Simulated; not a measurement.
**B₂FH₅Si: single points with varied inputs**

Aim: run B₂FH₅Si under a spread of inputs, and see what each costs and gives.

Computed with an electronic-structure code, Gaussian basis. Level: the settings change from run to run.

## (1) The relaxed structure

An earlier PBE0-D4 in a triple-zeta def2 set relaxation fixed the geometry.

SMILES `FBB[SiH3]`, 9 atoms, charge 0, spin multiplicity 1.

Atoms are counted from 1 here; the program's logs count them from 0.

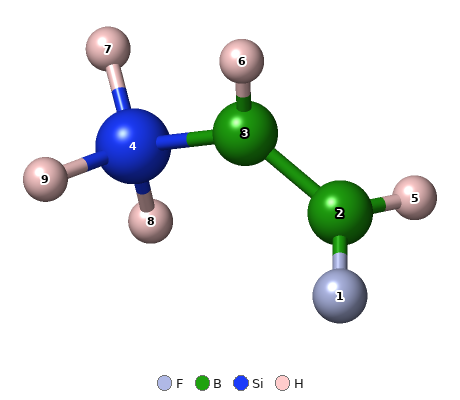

The geometry (fluorine light blue, boron green, silicon blue, hydrogen pink); atoms are numbered from 1 in the order of the file.

## (2) SVWN5/6-31G

Set apart from the defaults: high accuracy.

in.yaml reads:

```yaml
crystal:
  periodic: [false, false, false]
  atoms:
    - {symbol: F, position_ang: [1.412212, 1.443822, -1.812428]}
    - {symbol: B, position_ang: [0.557727, 0.439214, -1.657630]}
    - {symbol: B, position_ang: [-0.551051, 0.333062, -0.423324]}
    - {symbol: Si, position_ang: [-0.142863, -0.505046, 1.360899]}
    - {symbol: H, position_ang: [0.638748, -0.458806, -2.464730]}
    - {symbol: H, position_ang: [-1.678060, 0.716165, -0.568976]}
    - {symbol: H, position_ang: [-1.236848, -1.404309, 1.819910]}
    - {symbol: H, position_ang: [1.141134, -1.253444, 1.417343]}
    - {symbol: H, position_ang: [-0.052398, 0.643042, 2.311836]}
basis:
  gaussian: {orbitals: 6-31G}
hamiltonian: {xc: {name: SVWN5}}
accuracy: high
output: {forces: true}
```

Command:

```
dft run in.yaml --threads 2 --pin off --events-out ev --progress --plain --max-ram 4352MiB
```

The log of the run:

```text
Functional definition: SVWN5
  name "SVWN5"
  cite "Dirac, Proc. Camb. Phil. Soc. 26, 376 (1930) doi:10.1017/S0305004100016108"
  cite "Slater, Phys. Rev. 81, 385 (1951) doi:10.1103/PhysRev.81.385"
  cite "Vosko, Wilk & Nusair, Can. J. Phys. 58, 1200 (1980) doi:10.1139/p80-159"
  exchange = slater_x
  correlation = vwn5_c
1245 factors; integrals over basis functions are off by at most 4.2e-9 eV
mean field evaluation 1: about -11958.7701 eV, gradient 2.5e1 eV
mean field evaluation 2: about -11958.3678 eV, gradient 3.4e1 eV
mean field evaluation 4: about -11960.4338 eV, gradient 2.3e0 eV
mean field evaluation 8: about -11960.4357 eV, gradient 9.6e-2 eV
mean field evaluation 16: about -11960.4358 eV, gradient 5.2e-6 eV
mean field -11960.43575256 eV, -439.5379068319 hartree, gradient 3.3e-8 eV, S^2 0.000000; 0 other end points of the search recorded, 0 dependent functions left out
the calculation of the forces begins
reference -11960.43575594 eV, -439.5379069562 hartree; 19, 19 occupied and 31, 31 virtual orbitals, 1245 factors
Total energy: -11960.43575594 eV, -439.5379069562 hartree
Atom 0 at     1.412212     1.443822    -1.812428 Å, force     1.119209     1.253485    -0.277260 eV/Å
Atom 1 at     0.557727     0.439214    -1.657630 Å, force    -1.283238    -1.040970     0.746945 eV/Å
Atom 2 at    -0.551051     0.333062    -0.423324 Å, force     0.494442    -0.089205    -0.281127 eV/Å
Atom 3 at    -0.142863    -0.505046     1.360899 Å, force    -0.065970     0.113113    -0.641667 eV/Å
Atom 4 at     0.638748    -0.458806    -2.464730 Å, force    -0.017186    -0.182629    -0.148842 eV/Å
Atom 5 at    -1.678060     0.716165    -0.568976 Å, force    -0.318376     0.080180    -0.009623 eV/Å
Atom 6 at    -1.236848    -1.404309     1.819910 Å, force    -0.367046    -0.271570     0.204803 eV/Å
Atom 7 at     1.141134    -1.253444     1.417343 Å, force     0.420999    -0.227145     0.061486 eV/Å
Atom 8 at    -0.052398     0.643042     2.311836 Å, force     0.017167     0.364742     0.345285 eV/Å
Dipole moment:    -0.172929    -0.085988     0.049279 e Å
```

Wall time 2.2 s (2 threads of Arm Neoverse V1, shared host).

Largest force 1.813 eV/Å, dipole 0.96 D.

## (3) B2GP-PLYP/aug-cc-pVTZ

Options: atoms shaken by 0.03 Å.

in.yaml reads:

```yaml
crystal:
  periodic: [false, false, false]
  atoms:
    - {symbol: F, position_ang: [1.432207, 1.423379, -1.808631]}
    - {symbol: B, position_ang: [0.495527, 0.492794, -1.662499]}
    - {symbol: B, position_ang: [-0.551862, 0.306778, -0.465930]}
    - {symbol: Si, position_ang: [-0.113877, -0.489109, 1.389499]}
    - {symbol: H, position_ang: [0.653135, -0.418604, -2.432978]}
    - {symbol: H, position_ang: [-1.687168, 0.799043, -0.594729]}
    - {symbol: H, position_ang: [-1.224239, -1.404869, 1.827447]}
    - {symbol: H, position_ang: [1.146620, -1.279835, 1.416348]}
    - {symbol: H, position_ang: [-0.039254, 0.692689, 2.314682]}
basis:
  gaussian: {orbitals: aug-cc-pVTZ}
hamiltonian: {xc: {name: B2GP-PLYP}}
output: {forces: true}
```

Same command.

The log of the run:

```text
Functional definition: B2GP-PLYP
  name "B2GP-PLYP"
  cite "Karton, Tarnopolsky, Lamère, Schatz & Martin, J. Phys. Chem. A 112, 12868 (2008) doi:10.1021/jp801805p"
  cite "Becke, Phys. Rev. A 38, 3098 (1988) doi:10.1103/PhysRevA.38.3098"
  cite "Lee, Yang & Parr, Phys. Rev. B 37, 785 (1988) doi:10.1103/PhysRevB.37.785"
  parameter a = 0.65
  parameter c = 0.36
  exchange = (1 - a)*b88_x + a*exact_x
  correlation = (1 - c)*lyp_c + c*(mp2_os + mp2_ss)
1728 factors; integrals over basis functions are off by at most 1.4e-3 eV
mean field evaluation 1: about -12013.5750 eV, gradient 2.8e1 eV
mean field evaluation 2: about -12013.6646 eV, gradient 2.8e1 eV
mean field evaluation 4: about -12015.3805 eV, gradient 3.3e0 eV
mean field evaluation 8: about -12015.4095 eV, gradient 3.6e-2 eV
mean field evaluation 16: about -12015.4095 eV, gradient 2.2e-5 eV
mean field -12015.40948473 eV, -441.5581542267 hartree, gradient 7.8e-6 eV, S^2 0.000000; 0 other end points of the search recorded, 0 dependent functions left out
8 core orbitals not correlated: weight in the atoms' cores, before any rotation towards them, 1.000 or more for the frozen orbitals, at most 0.000 for the correlated occupied ones
reference -12015.40963385 eV, -441.5581597067 hartree; 11, 11 occupied and 284, 284 virtual orbitals, 1728 factors
second order -18.09884236 eV of doubles, -0.00000000 eV of singles
the calculation of the forces begins
Total energy: -12021.92521710 eV, -441.7976029747 hartree
Atom 0 at     1.432207     1.423379    -1.808631 Å, force    -0.140303     0.544782     0.134678 eV/Å
Atom 1 at     0.495527     0.492794    -1.662499 Å, force     1.578756    -0.869253    -0.906572 eV/Å
Atom 2 at    -0.551862     0.306778    -0.465930 Å, force    -1.708079     0.951466     1.347631 eV/Å
Atom 3 at    -0.113877    -0.489109     1.389499 Å, force    -0.437967    -0.116426    -0.409884 eV/Å
Atom 4 at     0.653135    -0.418604    -2.432978 Å, force    -0.390097    -0.021356    -0.167343 eV/Å
Atom 5 at    -1.687168     0.799043    -0.594729 Å, force     0.846193    -0.670824     0.173616 eV/Å
Atom 6 at    -1.224239    -1.404869     1.827447 Å, force     0.298222     0.297916    -0.040726 eV/Å
Atom 7 at     1.146620    -1.279835     1.416348 Å, force    -0.088795     0.199342     0.066936 eV/Å
Atom 8 at    -0.039254     0.692689     2.314682 Å, force     0.042069    -0.315648    -0.198334 eV/Å
Dipole moment:    -0.189787    -0.093460     0.057624 e Å
```

Run time: 38 s. Hardware: 2 threads of Arm Neoverse V1, shared host; peak memory 1.2 GiB.

Largest force 2.375 eV/Å, dipole 1.05 D.

## (4) RPBE/def2-SVPD

Options: charge -1, multiplicity 2.

in.yaml reads:

```yaml
crystal:
  periodic: [false, false, false]
  atoms:
    - {symbol: F, position_ang: [1.412212, 1.443822, -1.812428]}
    - {symbol: B, position_ang: [0.557727, 0.439214, -1.657630]}
    - {symbol: B, position_ang: [-0.551051, 0.333062, -0.423324]}
    - {symbol: Si, position_ang: [-0.142863, -0.505046, 1.360899]}
    - {symbol: H, position_ang: [0.638748, -0.458806, -2.464730]}
    - {symbol: H, position_ang: [-1.678060, 0.716165, -0.568976]}
    - {symbol: H, position_ang: [-1.236848, -1.404309, 1.819910]}
    - {symbol: H, position_ang: [1.141134, -1.253444, 1.417343]}
    - {symbol: H, position_ang: [-0.052398, 0.643042, 2.311836]}
basis:
  gaussian: {orbitals: def2-SVPD}
total_charge: -1
magnetization: {spin_polarized: true, initial_magnetization: 1}
hamiltonian: {xc: {name: RPBE}}
output: {forces: true}
```

Launched as before.

The log of the run:

```text
Functional definition: RPBE
  name "RPBE"
  cite "Hammer, Hansen & Nørskov, Phys. Rev. B 59, 7413 (1999) doi:10.1103/PhysRevB.59.7413"
  cite "Perdew, Burke & Ernzerhof, Phys. Rev. Lett. 77, 3865 (1996) doi:10.1103/PhysRevLett.77.3865"
  parameter kappa = 0.804
  parameter beta = 0.06672455060314922
  exchange = rpbe_x(kappa = kappa, mu = beta*pi^2/3)
  correlation = pbe_c(beta = beta)
1051 factors; their error is unknown
mean field evaluation 1: about -12017.6133 eV, gradient 3.1e1 eV
mean field evaluation 2: about -12001.5245 eV, gradient 5.9e1 eV
mean field evaluation 4: about -12022.7520 eV, gradient 4.9e0 eV
mean field evaluation 8: about -12022.9143 eV, gradient 1.2e-1 eV
mean field evaluation 16: about -12022.8901 eV, gradient 7.9e-5 eV
mean field -12022.89009666 eV, -441.8330616445 hartree, gradient 3.8e-5 eV, S^2 0.753615; 2 other end points of the search recorded, 0 dependent functions left out
the calculation of the forces begins
reference -12022.89015974 eV, -441.8330639630 hartree; 20, 19 occupied and 107, 108 virtual orbitals, 1051 factors
Total energy: -12022.89015974 eV, -441.8330639630 hartree
Atom 0 at     1.412212     1.443822    -1.812428 Å, force     1.643664     1.569797    -0.609502 eV/Å
Atom 1 at     0.557727     0.439214    -1.657630 Å, force    -1.786501    -1.316762     1.149699 eV/Å
Atom 2 at    -0.551051     0.333062    -0.423324 Å, force     0.565174    -0.352250     0.197249 eV/Å
Atom 3 at    -0.142863    -0.505046     1.360899 Å, force    -0.415540     0.960646    -1.672979 eV/Å
Atom 4 at     0.638748    -0.458806    -2.464730 Å, force     0.441866    -0.333685    -0.835448 eV/Å
Atom 5 at    -1.678060     0.716165    -0.568976 Å, force    -0.762767     0.201653    -0.009590 eV/Å
Atom 6 at    -1.236848    -1.404309     1.819910 Å, force    -0.316830    -0.458355     0.569828 eV/Å
Atom 7 at     1.141134    -1.253444     1.417343 Å, force     0.498855    -0.357568     0.279237 eV/Å
Atom 8 at    -0.052398     0.643042     2.311836 Å, force     0.132079     0.086524     0.931506 eV/Å
Dipole moment:     0.308214    -0.004418     0.032481 e Å
```

It took 4.6 s on 2 threads of Arm Neoverse V1, shared host.

Largest force 2.499 eV/Å, ⟨S²⟩ 0.754.

## (5) CCSD/def2-mTZVP

This run has multiplicity 3, a grid of angular degree 23, 1 DIIS vectors, high accuracy.

in.yaml: that of step 4 with these lines changed.

```diff
@@ -13,6 +13,6 @@
 basis:
-  gaussian: {orbitals: def2-SVPD}
-total_charge: -1
-magnetization: {spin_polarized: true, initial_magnetization: 1}
-hamiltonian: {xc: {name: RPBE}}
-output: {forces: true}
+  gaussian: {orbitals: def2-mTZVP, final_grid: {core_spheres: 8, valence_spheres: 7, degree: 23}}
+magnetization: {spin_polarized: true, initial_magnetization: 2}
+hamiltonian: {xc: {name: HF}}
+correlation: {method: ccsd, diis_vectors: 1}
+accuracy: high
```

Launched as before.

The log of the run:

```text
Functional definition: HF
  name "HF"
  cite "Fock, Z. Phys. 61, 126 (1930) doi:10.1007/BF01340294"
  parent pbe
  exchange = exact_x
  correlation = 0
1958 factors; integrals over basis functions are off by at most 6.7e-9 eV
mean field evaluation 1: about -11986.1498 eV, gradient 1.9e1 eV
mean field evaluation 2: about -11986.2258 eV, gradient 1.9e1 eV
mean field evaluation 4: about -11988.8305 eV, gradient 3.4e0 eV
mean field evaluation 8: about -11989.0090 eV, gradient 4.1e-1 eV
mean field evaluation 16: about -11989.0584 eV, gradient 2.7e-3 eV
mean field evaluation 32: about -11989.0260 eV, gradient 3.1e-1 eV
mean field evaluation 64: about -11989.0584 eV, gradient 1.3e-7 eV
mean field evaluation 96: about -11987.7490 eV, gradient 8.3e-1 eV
mean field evaluation 128: about -11987.1369 eV, gradient 1.1e-1 eV
mean field evaluation 160: about -11985.5086 eV, gradient 1.5e-3 eV
mean field evaluation 192: about -11985.6060 eV, gradient 4.7e0 eV
mean field evaluation 224: about -11987.1367 eV, gradient 7.2e-3 eV
mean field evaluation 256: about -11985.0573 eV, gradient 1.2e-3 eV
mean field -11989.05841773 eV, -440.5897703758 hartree, gradient 2.2e-8 eV, S^2 2.029443; 6 other end points of the search recorded, 0 dependent functions left out
determinant -11989.05841773 eV, -440.5897703758 hartree, with singles and doubles -12001.50889183 eV, -441.0473168598 hartree
determinant -11987.71224613 eV, -440.5402994822 hartree, with singles and doubles -12000.38059067 eV, -441.0058525572 hartree
determinant -11987.13674991 eV, -440.5191503861 hartree, with singles and doubles -11999.63292586 eV, -440.9783763820 hartree
8 core orbitals not correlated: weight in the atoms' cores, before any rotation towards them, 1.000 or more for the frozen orbitals, at most 0.000 for the correlated occupied ones
reference -11989.05841773 eV, -440.5897703758 hartree; 12, 10 occupied and 74, 76 virtual orbitals, 1958 factors
second order -11.27622767 eV of doubles, -0.00000000 eV of singles
cycle   1  -12.42311704 eV  change   -3.3e-1 eV  update   2.8e-2
cycle   2  -12.45685911 eV  change   -3.4e-2 eV  update   1.1e-2
cycle   3  -12.46153493 eV  change   -4.7e-3 eV  update   7.0e-3
cycle   4  -12.46791642 eV  change   -6.4e-3 eV  update   5.6e-3
cycle   5  -12.46695748 eV  change    9.6e-4 eV  update   4.8e-3
cycle   6  -12.47209600 eV  change   -5.1e-3 eV  update   3.9e-3
cycle   7  -12.47012844 eV  change    2.0e-3 eV  update   3.3e-3
cycle   8  -12.47274009 eV  change   -2.6e-3 eV  update   2.6e-3
cycle   9  -12.47185653 eV  change    8.8e-4 eV  update   2.4e-3
cycle  10  -12.47333144 eV  change   -1.5e-3 eV  update   2.1e-3
cycle  11  -12.47278116 eV  change    5.5e-4 eV  update   1.9e-3
cycle  12  -12.47425983 eV  change   -1.5e-3 eV  update   1.6e-3
cycle  13  -12.47373574 eV  change    5.2e-4 eV  update   1.4e-3
cycle  14  -12.47440679 eV  change   -6.7e-4 eV  update   1.2e-3
cycle  15  -12.47425474 eV  change    1.5e-4 eV  update   1.2e-3
cycle  16  -12.47500885 eV  change   -7.5e-4 eV  update   9.8e-4
cycle  17  -12.47476277 eV  change    2.5e-4 eV  update   9.0e-4
cycle  18  -12.47520411 eV  change   -4.4e-4 eV  update   7.4e-4
cycle  19  -12.47510776 eV  change    9.6e-5 eV  update   7.1e-4
cycle  20  -12.47545028 eV  change   -3.4e-4 eV  update   6.2e-4
cycle  21  -12.47538430 eV  change    6.6e-5 eV  update   5.8e-4
cycle  22  -12.47570310 eV  change   -3.2e-4 eV  update   4.6e-4
cycle  23  -12.47561830 eV  change    8.5e-5 eV  update   4.4e-4
cycle  24  -12.47578510 eV  change   -1.7e-4 eV  update   3.8e-4
cycle  25  -12.47577155 eV  change    1.4e-5 eV  update   3.6e-4
cycle  26  -12.47597767 eV  change   -2.1e-4 eV  update   3.0e-4
cycle  27  -12.47592148 eV  change    5.6e-5 eV  update   2.7e-4
cycle  28  -12.47602873 eV  change   -1.1e-4 eV  update   2.3e-4
cycle  29  -12.47601632 eV  change    1.2e-5 eV  update   2.2e-4
cycle  30  -12.47612564 eV  change   -1.1e-4 eV  update   1.9e-4
cycle  31  -12.47610640 eV  change    1.9e-5 eV  update   1.7e-4
cycle  32  -12.47618665 eV  change   -8.0e-5 eV  update   1.4e-4
cycle  33  -12.47617165 eV  change    1.5e-5 eV  update   1.4e-4
cycle  34  -12.47622365 eV  change   -5.2e-5 eV  update   1.2e-4
cycle  35  -12.47622281 eV  change    8.4e-7 eV  update   1.1e-4
cycle  36  -12.47627974 eV  change   -5.7e-5 eV  update   9.0e-5
cycle  37  -12.47626683 eV  change    1.3e-5 eV  update   8.3e-5
cycle  38  -12.47629544 eV  change   -2.9e-5 eV  update   7.2e-5
cycle  39  -12.47629603 eV  change   -5.9e-7 eV  update   6.8e-5
cycle  40  -12.47633037 eV  change   -3.4e-5 eV  update   5.7e-5
cycle  41  -12.47632442 eV  change    6.0e-6 eV  update   5.2e-5
cycle  42  -12.47634356 eV  change   -1.9e-5 eV  update   4.4e-5
cycle  43  -12.47634277 eV  change    7.9e-7 eV  update   4.1e-5
cycle  44  -12.47635995 eV  change   -1.7e-5 eV  update   3.6e-5
cycle  45  -12.47636006 eV  change   -1.1e-7 eV  update   3.3e-5
cycle  46  -12.47637336 eV  change   -1.3e-5 eV  update   2.7e-5
cycle  47  -12.47637211 eV  change    1.2e-6 eV  update   2.5e-5
cycle  48  -12.47638018 eV  change   -8.1e-6 eV  update   2.2e-5
cycle  49  -12.47638215 eV  change   -2.0e-6 eV  update   2.1e-5
cycle  50  -12.47639092 eV  change   -8.8e-6 eV  update   1.7e-5
cycle  51  -12.47639013 eV  change    7.9e-7 eV  update   1.6e-5
cycle  52  -12.47639456 eV  change   -4.4e-6 eV  update   1.4e-5
cycle  53  -12.47639578 eV  change   -1.2e-6 eV  update   1.3e-5
cycle  54  -12.47640085 eV  change   -5.1e-6 eV  update   1.1e-5
cycle  55  -12.47640107 eV  change   -2.1e-7 eV  update   9.7e-6
cycle  56  -12.47640372 eV  change   -2.7e-6 eV  update   8.4e-6
cycle  57  -12.47640435 eV  change   -6.3e-7 eV  update   7.7e-6
cycle  58  -12.47640705 eV  change   -2.7e-6 eV  update   6.8e-6
cycle  59  -12.47640762 eV  change   -5.6e-7 eV  update   6.1e-6
cycle  60  -12.47640936 eV  change   -1.7e-6 eV  update   5.2e-6
cycle  61  -12.47640973 eV  change   -3.8e-7 eV  update   4.8e-6
cycle  62  -12.47641104 eV  change   -1.3e-6 eV  update   4.2e-6
cycle  63  -12.47641182 eV  change   -7.8e-7 eV  update   3.8e-6
cycle  64  -12.47641285 eV  change   -1.0e-6 eV  update   3.3e-6
cycle  65  -12.47641307 eV  change   -2.2e-7 eV  update   2.9e-6
cycle  66  -12.47641379 eV  change   -7.2e-7 eV  update   2.6e-6
cycle  67  -12.47641428 eV  change   -5.0e-7 eV  update   2.4e-6
cycle  68  -12.47641499 eV  change   -7.1e-7 eV  update   2.1e-6
cycle  69  -12.47641514 eV  change   -1.5e-7 eV  update   1.8e-6
cycle  70  -12.47641551 eV  change   -3.7e-7 eV  update   1.6e-6
cycle  71  -12.47641577 eV  change   -2.7e-7 eV  update   1.5e-6
cycle  72  -12.47641591 eV  change   -1.3e-7 eV  update   1.3e-6
cycle  73  -12.47641617 eV  change   -2.7e-7 eV  update   1.2e-6
cycle  74  -12.47641661 eV  change   -4.3e-7 eV  update   1.0e-6
cycle  75  -12.47641670 eV  change   -9.2e-8 eV  update   8.8e-7
cycle  76  -12.47641686 eV  change   -1.6e-7 eV  update   7.7e-7
cycle  77  -12.47641697 eV  change   -1.2e-7 eV  update   7.0e-7
cycle  78  -12.47641721 eV  change   -2.4e-7 eV  update   6.3e-7
cycle  79  -12.47641733 eV  change   -1.2e-7 eV  update   5.4e-7
cycle  80  -12.47641743 eV  change   -9.3e-8 eV  update   4.6e-7
cycle  81  -12.47641748 eV  change   -5.4e-8 eV  update   4.2e-7
cycle  82  -12.47641759 eV  change   -1.1e-7 eV  update   3.8e-7
cycle  83  -12.47641769 eV  change   -1.0e-7 eV  update   3.3e-7
cycle  84  -12.47641776 eV  change   -7.0e-8 eV  update   2.8e-7
cycle  85  -12.47641779 eV  change   -2.6e-8 eV  update   2.5e-7
cycle  86  -12.47641784 eV  change   -4.8e-8 eV  update   2.2e-7
cycle  87  -12.47641790 eV  change   -6.3e-8 eV  update   2.0e-7
cycle  88  -12.47641796 eV  change   -5.8e-8 eV  update   1.7e-7
cycle  89  -12.47641797 eV  change   -1.6e-8 eV  update   1.5e-7
cycle  90  -12.47641800 eV  change   -2.4e-8 eV  update   1.3e-7
cycle  91  -12.47641803 eV  change   -2.9e-8 eV  update   1.2e-7
cycle  92  -12.47641807 eV  change   -4.1e-8 eV  update   1.1e-7
cycle  93  -12.47641808 eV  change   -1.5e-8 eV  update   8.9e-8
cycle  94  -12.47641810 eV  change   -1.3e-8 eV  update   7.8e-8
cycle  95  -12.47641811 eV  change   -1.3e-8 eV  update   7.1e-8
cycle  96  -12.47641813 eV  change   -2.3e-8 eV  update   6.4e-8
cycle  97  -12.47641815 eV  change   -1.5e-8 eV  update   5.5e-8
cycle  98  -12.47641815 eV  change   -8.2e-9 eV  update   4.7e-8
cycle  99  -12.47641816 eV  change   -6.0e-9 eV  update   4.2e-8
cycle 100  -12.47641817 eV  change   -1.0e-8 eV  update   3.8e-8
cycle 101  -12.47641818 eV  change   -1.1e-8 eV  update   3.4e-8
cycle 102  -12.47641819 eV  change   -6.8e-9 eV  update   2.8e-8
cycle 103  -12.47641819 eV  change   -3.0e-9 eV  update   2.5e-8
cycle 104  -12.47641820 eV  change   -4.6e-9 eV  update   2.2e-8
cycle 105  -12.47641820 eV  change   -6.4e-9 eV  update   2.0e-8
cycle 106  -12.47641821 eV  change   -5.8e-9 eV  update   1.7e-8
cycle 107  -12.47641821 eV  change   -1.8e-9 eV  update   1.5e-8
cycle 108  -12.47641821 eV  change   -2.3e-9 eV  update   1.3e-8
cycle 109  -12.47641822 eV  change   -2.9e-9 eV  update   1.2e-8
cycle 110  -12.47641822 eV  change   -4.1e-9 eV  update   1.1e-8
cycle 111  -12.47641822 eV  change   -1.7e-9 eV  update   9.1e-9
cycle 112  -12.47641822 eV  change   -1.3e-9 eV  update   7.9e-9
cycle 113  -12.47641822 eV  change   -1.3e-9 eV  update   7.2e-9
cycle 114  -12.47641823 eV  change   -2.2e-9 eV  update   6.5e-9
cycle 115  -12.47641823 eV  change   -1.6e-9 eV  update   5.6e-9
cycle 116  -12.47641823 eV  change  -8.3e-10 eV  update   4.8e-9
cycle 117  -12.47641823 eV  change  -6.1e-10 eV  update   4.3e-9
cycle 118  -12.47641823 eV  change  -9.9e-10 eV  update   3.9e-9
cycle 119  -12.47641823 eV  change   -1.2e-9 eV  update   3.4e-9
cycle 120  -12.47641823 eV  change  -7.1e-10 eV  update   2.9e-9
cycle 121  -12.47641823 eV  change  -3.1e-10 eV  update   2.5e-9
cycle 122  -12.47641823 eV  change  -4.5e-10 eV  update   2.3e-9
cycle 123  -12.47641823 eV  change  -6.4e-10 eV  update   2.1e-9
cycle 124  -12.47641823 eV  change  -6.0e-10 eV  update   1.8e-9
cycle 125  -12.47641823 eV  change  -2.0e-10 eV  update   1.5e-9
cycle 126  -12.47641823 eV  change  -2.3e-10 eV  update   1.4e-9
cycle 127  -12.47641823 eV  change  -2.8e-10 eV  update   1.2e-9
Total energy: -12001.53483596 eV, -441.0482702891 hartree
```

Wall time 2.6 min (2 threads of Arm Neoverse V1, shared host); peak memory 1.1 GiB.

⟨S²⟩ 2.029, T1 0.031.

(Part 1 of 2 ends here.)
